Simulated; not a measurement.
C$_{6}$H$_{15}$BO: single-point calculation

System: C$_{6}$H$_{15}$BO.
Method: RKS SPW92 (LDA)/def2-TZVPP.

The geometry is the reactant side of a reaction. The reaction was set up to form B1–O5 and C2–C6 and to break B1–C2 (atoms counted from 1 in the order of the input); sticks are drawn by distance alone. The geometry comes from this level: PBE0-D4/def2-TZVP.

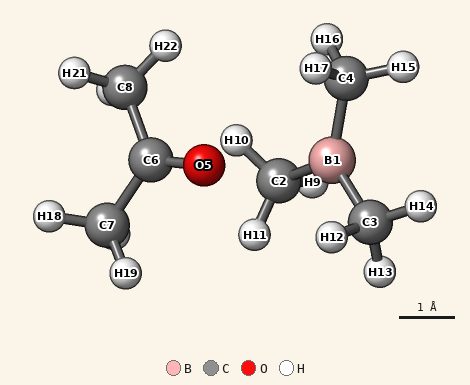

**Figure 1.** The input geometry (ball-and-stick view, seen on its broad side; atoms are numbered from 1 in the order of the input). Bond lengths as drawn: B–C 1.57 Å, C–C 1.50 Å, C–H 1.09 to 1.10 Å and C–O 1.21 Å.

**Results in brief**

- outcome: converged
- total energy: −9110.0310 eV
- SCF solution under orbital rotations: stable
- hardware: 4 CPU threads and a GPU, shared host
- wall time: 4.8 s (CPU time 5.6 s)
- peak memory: 0.93 GiB

**Input**
```yaml
crystal:
  periodic: [false, false, false]
  atoms:
    - {symbol: B, position_ang: [-1.473031, -0.861990, 0.328133]}
    - {symbol: C, position_ang: [-0.288436, -1.767401, -0.168402]}
    - {symbol: C, position_ang: [-2.557480, -0.386361, -0.697114]}
    - {symbol: C, position_ang: [-1.558508, -0.426037, 1.831818]}
    - {symbol: O, position_ang: [0.169260, 1.726791, -0.331313]}
    - {symbol: C, position_ang: [1.304761, 1.319996, -0.384638]}
    - {symbol: C, position_ang: [1.972927, 1.006898, -1.694850]}
    - {symbol: C, position_ang: [2.125234, 1.097890, 0.856681]}
    - {symbol: H, position_ang: [-0.623900, -2.806050, -0.025772]}
    - {symbol: H, position_ang: [0.629033, -1.670003, 0.418780]}
    - {symbol: H, position_ang: [-0.060517, -1.666787, -1.232903]}
    - {symbol: H, position_ang: [-2.147607, 0.529789, -1.147167]}
    - {symbol: H, position_ang: [-2.717285, -1.084365, -1.523922]}
    - {symbol: H, position_ang: [-3.520697, -0.118237, -0.257419]}
    - {symbol: H, position_ang: [-2.576720, -0.449427, 2.230319]}
    - {symbol: H, position_ang: [-0.894532, -0.969798, 2.508428]}
    - {symbol: H, position_ang: [-1.254919, 0.630430, 1.854585]}
    - {symbol: H, position_ang: [2.962321, 1.468423, -1.748900]}
    - {symbol: H, position_ang: [1.353228, 1.343123, -2.523939]}
    - {symbol: H, position_ang: [2.122268, -0.074726, -1.769072]}
    - {symbol: H, position_ang: [2.907621, 1.861665, 0.909730]}
    - {symbol: H, position_ang: [1.497144, 1.166837, 1.742816]}
    - {symbol: H, position_ang: [2.629736, 0.129139, 0.824022]}
basis:
  gaussian: {orbitals: def2-TZVPP}
hamiltonian: {xc: lda}
```

Launch command:
```bash
dft run in.yaml --threads 4 --pin off --events-out ev --progress --plain --max-ram 66560MiB --backend cuda --devices 0, --max-vram 37GiB
```

**Output**
```
Functional definition: SPW92
  name "SPW92"
  cite "Dirac, Proc. Camb. Phil. Soc. 26, 376 (1930) doi:10.1017/S0305004100016108"
  cite "Slater, Phys. Rev. 81, 385 (1951) doi:10.1103/PhysRev.81.385"
  cite "Perdew & Wang, Phys. Rev. B 45, 13244 (1992) doi:10.1103/PhysRevB.45.13244"
  exchange = slater_x
  correlation = pw_c
2285 factors; their error is unknown
mean field evaluation 1: about -9073.7086 eV, gradient 1.3e2 eV
mean field evaluation 2: about -9020.2220 eV, gradient 1.8e2 eV
mean field evaluation 4: about -9108.2577 eV, gradient 3.2e1 eV
mean field evaluation 8: about -9110.0925 eV, gradient 1.2e-1 eV
mean field evaluation 16: about -9110.0309 eV, gradient 1.6e-3 eV
mean field -9110.03093877 eV, -334.7874619991 hartree, gradient 2.5e-5 eV, S^2 0.000000; 0 other end points of the search recorded, 0 dependent functions left out
reference -9110.03099373 eV, -334.7874640189 hartree; 32, 32 occupied and 426, 426 virtual orbitals, 2285 factors
Total energy: -9110.03099373 eV, -334.7874640189 hartree
```

Hardware: one NVIDIA H100 GPU, with 4 threads of AMD EPYC 7R13. The machine and GPU were shared, and the program was a development build.
